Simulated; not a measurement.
**GePHS (singlet): one geometry, many settings at a displaced geometry (v1)**

What do other methods and options give for GePHS (singlet) at this geometry, and how long do they take?

Program: an electronic-structure code, Gaussian basis. Level of theory: the settings change from run to run. These are calculated values, not measurements.

21 further runs of the same task are left out: 13 that didn't finish, 8 set aside as unsound or not needed.

**1. The system**

The geometry is a PBE0/def2-TZVP stationary point (not a proven minimum) with its atoms shifted at random (size 0.040 Å). No spin-orbit coupling is included. The filled d shell of Ge may be among the frozen orbitals whatever the setting's name suggests; the logs give the count.

4 atoms, charge 0, spin multiplicity 1.

Atoms are counted from 1 here; the program's logs count them from 0.

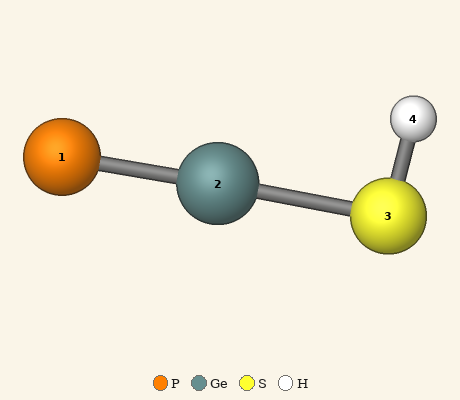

The structure; phosphorus orange, germanium teal, sulfur yellow, hydrogen white; atoms are numbered from 1 in the order of the file.

**2. CCSD on RHF/cc-pVDZ**

File in.yaml:

```yaml
crystal:
  periodic: [false, false, false]
  atoms:
    - {symbol: P, position_ang: [0.002347, -0.299033, 2.648463]}
    - {symbol: Ge, position_ang: [0.001475, -0.301146, 0.631351]}
    - {symbol: S, position_ang: [0.049474, -0.338126, -1.586562]}
    - {symbol: H, position_ang: [-0.053296, 0.938305, -1.693251]}
basis:
  gaussian: {orbitals: cc-pVDZ}
magnetization: {spin_polarized: false}
correlation: {method: ccsd, electrons: outside_noble_gas, diis_vectors: 4}
output: {forces: true}
```

The run is started by

```
$ dft run in.yaml --threads 1 --pin off --events-out ev --progress --plain --max-ram 2393MiB
```

Standard output:

```text
Functional definition: HF
  name "HF"
  cite "Fock, Z. Phys. 61, 126 (1930) doi:10.1007/BF01340294"
  parent pbe
  exchange = exact_x
  correlation = 0
759 factors; integrals over basis functions are off by at most 8.1e-4 eV
mean field evaluation 1: about -76575.3037 eV, gradient 1.9e1 eV
mean field evaluation 2: about -76575.3118 eV, gradient 1.9e1 eV
mean field evaluation 4: about -76576.8641 eV, gradient 2.6e0 eV
mean field evaluation 8: about -76576.9271 eV, gradient 1.8e-1 eV
mean field evaluation 16: about -76576.9047 eV, gradient 9.1e-1 eV
mean field -76576.92783050 eV, -2814.1501920650 hartree, gradient 3.3e-6 eV, S^2 0.000000; 0 other end points of the search recorded, 0 dependent functions left out; unrestricted orbitals would lower it
24 core orbitals not correlated: weight in the atoms' cores, before any rotation towards them, 0.998 or more for the frozen orbitals, at most 0.001 for the correlated occupied ones
reference -76576.92783050 eV, -2814.1501920650 hartree; 8, 8 occupied and 36, 36 virtual orbitals, 759 factors
second order -9.19546938 eV of doubles, -0.00000000 eV of singles
cycle   1  -9.48809726 eV  change   -2.9e-1 eV  update   1.2e-1
cycle   2  -9.82560543 eV  change   -3.4e-1 eV  update   4.2e-2
cycle   3  -9.94605380 eV  change   -1.2e-1 eV  update   2.3e-2
cycle   4  -9.94699524 eV  change   -9.4e-4 eV  update   6.3e-3
cycle   5  -9.94847096 eV  change   -1.5e-3 eV  update   2.7e-3
cycle   6  -9.94856616 eV  change   -9.5e-5 eV  update   8.0e-4
cycle   7  -9.94844612 eV  change    1.2e-4 eV  update   3.1e-4
cycle   8  -9.94881283 eV  change   -3.7e-4 eV  update   1.4e-4
cycle   9  -9.94888048 eV  change   -6.8e-5 eV  update   7.5e-5
cycle  10  -9.94892670 eV  change   -4.6e-5 eV  update   2.8e-5
cycle  11  -9.94891720 eV  change    9.5e-6 eV  update   1.3e-5
cycle  12  -9.94891388 eV  change    3.3e-6 eV  update   5.3e-6
cycle  13  -9.94891436 eV  change   -4.8e-7 eV  update   2.2e-6
the calculation of the forces begins
Total energy: -76586.87674486 eV, -2814.5158079240 hartree
Atom 0 at     0.002347    -0.299033     2.648463 Å, force    -0.008272    -0.002007     0.787963 eV/Å
Atom 1 at     0.001475    -0.301146     0.631351 Å, force     0.015636     0.013105    -0.800155 eV/Å
Atom 2 at     0.049474    -0.338126    -1.586562 Å, force     0.172833    -2.241511     0.183455 eV/Å
Atom 3 at    -0.053296     0.938305    -1.693251 Å, force    -0.180197     2.230413    -0.171263 eV/Å
Dipole moment:    -0.011914     0.193548    -0.440447 e Å
```

Wall time 14 s (1 thread of Intel Xeon at 2.50GHz, shared host).

From the report: correlation -9.9489 eV; T1 0.020; largest double amplitude 0.10.

**3. BCCD(T) on RHF/cc-pVDZ**

Edit in.yaml of step 2 so:

```diff
@@ -10,3 +10,4 @@
 magnetization: {spin_polarized: false}
-correlation: {method: ccsd, electrons: outside_noble_gas, diis_vectors: 4}
+correlation: {method: bccd_t, electrons: outside_noble_gas}
+accuracy: high
 output: {forces: true}
```

Launched as before.

Standard output:

```text
Functional definition: HF
  name "HF"
  cite "Fock, Z. Phys. 61, 126 (1930) doi:10.1007/BF01340294"
  parent pbe
  exchange = exact_x
  correlation = 0
1387 factors; integrals over basis functions are off by at most 4.4e-9 eV
mean field evaluation 1: about -76575.3003 eV, gradient 1.9e1 eV
mean field evaluation 2: about -76575.3124 eV, gradient 1.9e1 eV
mean field evaluation 4: about -76576.8642 eV, gradient 2.6e0 eV
mean field evaluation 8: about -76576.9273 eV, gradient 1.8e-1 eV
mean field evaluation 16: about -76576.9280 eV, gradient 1.0e-7 eV
mean field -76576.92800896 eV, -2814.1501986233 hartree, gradient 1.3e-8 eV, S^2 0.000000; 0 other end points of the search recorded, 0 dependent functions left out; unrestricted orbitals would lower it
24 core orbitals not correlated: weight in the atoms' cores, before any rotation towards them, 0.998 or more for the frozen orbitals, at most 0.001 for the correlated occupied ones
reference -76576.92800896 eV, -2814.1501986233 hartree; 8, 8 occupied and 36, 36 virtual orbitals, 1387 factors
second order -9.19549963 eV of doubles, -0.00000000 eV of singles
cycle   1  -9.49488189 eV  change   -3.0e-1 eV  update   1.2e-1
cycle   2  -9.79467242 eV  change   -3.0e-1 eV  update   4.8e-2
cycle   3  -9.90468923 eV  change   -1.1e-1 eV  update   2.8e-2
cycle   4  -9.91574642 eV  change   -1.1e-2 eV  update   9.5e-3
cycle   5  -9.91417405 eV  change    1.6e-3 eV  update   3.4e-3
cycle   6  -9.91461495 eV  change   -4.4e-4 eV  update   1.2e-3
cycle   7  -9.91466651 eV  change   -5.2e-5 eV  update   4.3e-4
cycle   8  -9.91484411 eV  change   -1.8e-4 eV  update   1.7e-4
cycle   9  -9.91489484 eV  change   -5.1e-5 eV  update   8.9e-5
cycle  10  -9.91484739 eV  change    4.7e-5 eV  update   3.5e-5
cycle  11  -9.91483499 eV  change    1.2e-5 eV  update   1.1e-5
cycle  12  -9.91483543 eV  change   -4.4e-7 eV  update   4.4e-6
cycle  13  -9.91483315 eV  change    2.3e-6 eV  update   1.9e-6
cycle  14  -9.91483499 eV  change   -1.8e-6 eV  update   9.3e-7
cycle  15  -9.91483404 eV  change    9.6e-7 eV  update   4.9e-7
cycle  16  -9.91483418 eV  change   -1.4e-7 eV  update   2.6e-7
cycle  17  -9.91483424 eV  change   -6.0e-8 eV  update   1.1e-7
cycle  18  -9.91483427 eV  change   -3.8e-8 eV  update   5.9e-8
cycle  19  -9.91483427 eV  change  -9.5e-11 eV  update   3.8e-8
cycle  20  -9.91483426 eV  change    1.7e-8 eV  update   1.8e-7
cycle  21  -9.91483424 eV  change    2.0e-8 eV  update   7.0e-8
cycle  22  -9.91483426 eV  change   -2.5e-8 eV  update   2.9e-8
cycle  23  -9.91483428 eV  change   -2.4e-8 eV  update   1.2e-8
cycle  24  -9.91483428 eV  change   6.4e-10 eV  update   4.4e-9
cycle  25  -9.91483429 eV  change   -1.1e-9 eV  update   2.1e-9
cycle  26  -9.91483428 eV  change   3.2e-10 eV  update  9.0e-10
perturbative correction -0.55613993 eV, -0.0204377653 hartree
the calculation of the forces begins
mean field evaluation 32: about -76576.9280 eV, gradient 1.3e-8 eV
Total energy: -76587.39898317 eV, -2814.5349998281 hartree
Atom 0 at     0.002347    -0.299033     2.648463 Å, force    -0.007994    -0.002828     1.207840 eV/Å
Atom 1 at     0.001475    -0.301146     0.631351 Å, force     0.012295     0.022662    -1.104069 eV/Å
Atom 2 at     0.049474    -0.338126    -1.586562 Å, force     0.180172    -2.300366     0.061858 eV/Å
Atom 3 at    -0.053296     0.938305    -1.693251 Å, force    -0.184473     2.280533    -0.165629 eV/Å
Dipole moment:    -0.011641     0.191615    -0.418757 e Å
```

Run time: 38 s. Hardware: 1 thread of Intel Xeon at 2.50GHz, shared host; peak memory 0.31 GiB.

From the report: correlation -10.4710 eV; largest double amplitude 0.10.

**4. HF/STO-3G**

Edit in.yaml of step 3 so:

```diff
@@ -8,6 +8,5 @@
 basis:
-  gaussian: {orbitals: cc-pVDZ}
-magnetization: {spin_polarized: false}
-correlation: {method: bccd_t, electrons: outside_noble_gas}
-accuracy: high
-output: {forces: true}
+  gaussian: {orbitals: STO-3G}
+magnetization: {spin_polarized: true, initial_magnetization: 0}
+hamiltonian: {xc: hf}
+output: {orbitals: {seedname: orbitals}}
```

Launched as before.

Standard output:

```text
Functional definition: HF
  name "HF"
  cite "Fock, Z. Phys. 61, 126 (1930) doi:10.1007/BF01340294"
  parent pbe
  exchange = exact_x
  correlation = 0
381 factors; integrals over basis functions are off by at most 1.8e-5 eV
mean field evaluation 1: about -75709.2705 eV, gradient 1.5e1 eV
mean field evaluation 2: about -75709.2943 eV, gradient 1.5e1 eV
mean field evaluation 4: about -75711.2308 eV, gradient 1.5e0 eV
mean field evaluation 8: about -75711.2748 eV, gradient 6.6e-3 eV
mean field evaluation 16: about -75711.3289 eV, gradient 3.7e-1 eV
mean field evaluation 32: about -75712.1587 eV, gradient 1.4e0 eV
mean field -75712.28233466 eV, -2782.3750561707 hartree, gradient 4.0e-5 eV, S^2 1.235956; 6 other end points of the search recorded, 0 dependent functions left out
reference -75712.28233466 eV, -2782.3750561707 hartree; 32, 32 occupied and 5, 5 virtual orbitals, 381 factors
Total energy: -75712.28233466 eV, -2782.3750561707 hartree
```

Wall time 7.6 s (1 thread of Intel Xeon at 2.50GHz, shared host).

From the report: ⟨S²⟩ of the determinant 1.236 (pure singlet: 0.00). The determinant is far from a pure spin state, so its energy mixes those of several spin states (harmless only where they are near-degenerate, as at dissociation).

**5. MP2 on UHF/cc-pVDZ**

Edit in.yaml of step 4 so:

```diff
@@ -8,5 +8,5 @@
 basis:
-  gaussian: {orbitals: STO-3G}
+  gaussian: {orbitals: cc-pVDZ}
 magnetization: {spin_polarized: true, initial_magnetization: 0}
-hamiltonian: {xc: hf}
-output: {orbitals: {seedname: orbitals}}
+correlation: {method: mp2, electrons: valence}
+output: {forces: true}
```

Same command.

Standard output:

```text
Functional definition: HF
  name "HF"
  cite "Fock, Z. Phys. 61, 126 (1930) doi:10.1007/BF01340294"
  parent pbe
  exchange = exact_x
  correlation = 0
759 factors; integrals over basis functions are off by at most 8.1e-4 eV
mean field evaluation 1: about -76575.3037 eV, gradient 1.3e1 eV
mean field evaluation 2: about -76575.3118 eV, gradient 1.3e1 eV
mean field evaluation 4: about -76576.8643 eV, gradient 1.8e0 eV
mean field evaluation 8: about -76576.9278 eV, gradient 7.0e-3 eV
mean field evaluation 16: about -76576.9764 eV, gradient 1.5e0 eV
mean field evaluation 32: about -76577.0784 eV, gradient 2.2e-1 eV
mean field -76577.08283428 eV, -2814.1558883486 hartree, gradient 2.7e-6 eV, S^2 0.635380; 4 other end points of the search recorded, 0 dependent functions left out
19 core orbitals not correlated: weight in the atoms' cores, before any rotation towards them, 1.000 or more for the frozen orbitals, at most 0.000 for the correlated occupied ones
reference -76577.08283428 eV, -2814.1558883486 hartree; 13, 13 occupied and 36, 36 virtual orbitals, 759 factors
second order -8.87367916 eV of doubles, -0.00000000 eV of singles
the calculation of the forces begins
Total energy: -76585.95651344 eV, -2814.4819900431 hartree
Atom 0 at     0.002347    -0.299033     2.648463 Å, force    -0.072247     0.022658    -1.908965 eV/Å
Atom 1 at     0.001475    -0.301146     0.631351 Å, force     0.143132    -0.008955     1.467799 eV/Å
Atom 2 at     0.049474    -0.338126    -1.586562 Å, force     0.110061    -2.230870     0.550931 eV/Å
Atom 3 at    -0.053296     0.938305    -1.693251 Å, force    -0.180946     2.217168    -0.109765 eV/Å
Dipole moment:    -0.023647     0.208825    -0.756093 e Å
```

Run time: 23 s. Hardware: 1 thread of Intel Xeon at 2.50GHz, shared host.

From the report: ⟨S²⟩ of the determinant 0.635 (pure singlet: 0.00). The determinant is far from a pure spin state, so its energy mixes those of several spin states (harmless only where they are near-degenerate, as at dissociation).

**6. CCSDT(Q) on RHF/6-31G**

Edit in.yaml of step 5 so:

```diff
@@ -8,5 +8,5 @@
 basis:
-  gaussian: {orbitals: cc-pVDZ}
-magnetization: {spin_polarized: true, initial_magnetization: 0}
-correlation: {method: mp2, electrons: valence}
-output: {forces: true}
+  gaussian: {orbitals: 6-31G}
+magnetization: {spin_polarized: false}
+correlation: {method: ccsdt_q, electrons: outside_noble_gas}
+scf: {lower_state_search: off}
```

Launched as before.

Standard output:

```text
Functional definition: HF
  name "HF"
  cite "Fock, Z. Phys. 61, 126 (1930) doi:10.1007/BF01340294"
  parent pbe
  exchange = exact_x
  correlation = 0
these checks for a lower state are left out or cut short: stability, starts, cluster_reference, orbital_swaps, neighbouring_geometries, increment
1019 factors; integrals over basis functions are off by at most 8.4e-8 eV
mean field evaluation 1: about -76563.4037 eV, gradient 2.1e1 eV
mean field evaluation 2: about -76563.4808 eV, gradient 2.1e1 eV
mean field evaluation 4: about -76565.4271 eV, gradient 2.3e0 eV
mean field evaluation 8: about -76565.4708 eV, gradient 1.9e-1 eV
mean field -76565.47155830 eV, -2813.7291818269 hartree, gradient 2.0e-6 eV, S^2 0.000000; 0 other end points of the search recorded, 0 dependent functions left out
24 core orbitals not correlated: weight in the atoms' cores, before any rotation towards them, 0.996 or more for the frozen orbitals, at most 0.001 for the correlated occupied ones
reference -76565.47155830 eV, -2813.7291818269 hartree; 8, 8 occupied and 25, 25 virtual orbitals, 1019 factors
second order -4.93945459 eV of doubles, -0.00000000 eV of singles
cycle   1  -4.97974965 eV  change   -4.0e-2 eV  update   1.4e-1
cycle   2  -5.31630397 eV  change   -3.4e-1 eV  update   7.4e-2
cycle   3  -5.55974646 eV  change   -2.4e-1 eV  update   3.1e-2
cycle   4  -5.58014380 eV  change   -2.0e-2 eV  update   1.3e-2
cycle   5  -5.58094749 eV  change   -8.0e-4 eV  update   6.4e-3
cycle   6  -5.58581356 eV  change   -4.9e-3 eV  update   2.7e-3
cycle   7  -5.58607706 eV  change   -2.6e-4 eV  update   9.9e-4
cycle   8  -5.58613826 eV  change   -6.1e-5 eV  update   3.5e-4
cycle   9  -5.58628834 eV  change   -1.5e-4 eV  update   1.8e-4
cycle  10  -5.58632815 eV  change   -4.0e-5 eV  update   6.2e-5
cycle  11  -5.58626202 eV  change    6.6e-5 eV  update   3.0e-5
cycle  12  -5.58626469 eV  change   -2.7e-6 eV  update   1.3e-5
cycle  13  -5.58626247 eV  change    2.2e-6 eV  update   5.0e-6
cycle  14  -5.58626872 eV  change   -6.3e-6 eV  update   2.6e-6
cycle  15  -5.58627023 eV  change   -1.5e-6 eV  update   1.1e-6
perturbative correction -0.04103285 eV, -0.0015079294 hartree
Total energy: -76571.09886138 eV, -2813.9359814009 hartree
Checks for a lower state left out: stability, starts, cluster_reference, orbital_swaps, neighbouring_geometries, increment
```

Wall time 29 s (1 thread of Intel Xeon at 2.50GHz, shared host).

From the report: correlation -5.6273 eV; T1 0.018; largest double amplitude 0.14.

**7. The runs in one table**

Where basis and cores are those of an earlier RCCSDT(Q)/cc-pVDZ run (-76587.4843 eV), and the state is the same kind, the miss against it is given.

| level | correlated | functions | energy (eV) | from RCCSDT(Q) (meV) | time |
| --- | --- | --- | --- | --- | --- |
| CCSD on RHF/cc-pVDZ | outside noble gas | 68 | -76586.8767 | 607.5 | 14 s |
| BCCD(T) on RHF/cc-pVDZ | outside noble gas | 68 | -76587.3990 | 85.3 | 38 s |
| HF/STO-3G |  | 37 | -75712.2823 |  | 7.6 s |
| MP2 on UHF/cc-pVDZ | valence | 68 | -76585.9565 |  | 23 s |
| CCSDT(Q) on RHF/6-31G | outside noble gas | 57 | -76571.0989 |  | 29 s |

**8. Results**

| quantity | value |
| --- | --- |
| runs | 5 |
| quickest | HF/STO-3G, 7.6 s |
| slowest | BCCD(T) on RHF/cc-pVDZ, 38 s |

In words: Total energies in different bases, with other cores or another treatment of relativity can't be set against each other. BCCD(T) on RHF/cc-pVDZ took 5 times as long as HF/STO-3G; the jobs differ in more than the method. Among the correlated runs with a miss given, it spans +85 to +608 meV.
